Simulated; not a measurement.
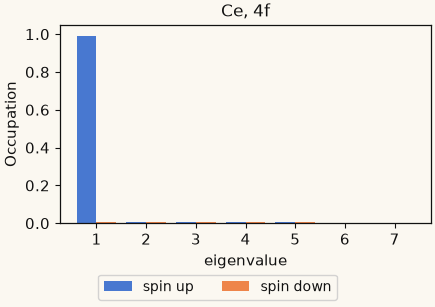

Eigenvalues of the local occupation matrix of the f shell (Löwdin-orthogonalised atomic projectors).

Structure: CeGaGe, space group I4_1md (No. 109), 6 atoms in the cell, CeGaGe type.

DFT PBE+U, scalar-relativistic, plane waves, PAW, Ueff = 5 eV on Ce f, spin-polarised, 5×5×5 k mesh, 420 eV cutoff, Gaussian smearing of 0.05 eV.

### What configuration do these occupations show?

Counting eigenvalues over 0.6 as filled, Ce has 1 filled f state (f¹), 1 up and 0 down; the eigenvalues sum to 1.0.

The run may have settled in a state above the lowest, so this need not be the ground state. The k mesh is coarse for this system.

Time and hardware: the PBE+U single point behind this (6 atoms in its input) took 40 s (wall time) on 4 threads of Arm Neoverse V2, with a peak memory of 0.76 GiB. The host was shared with other jobs. The program was a development build.
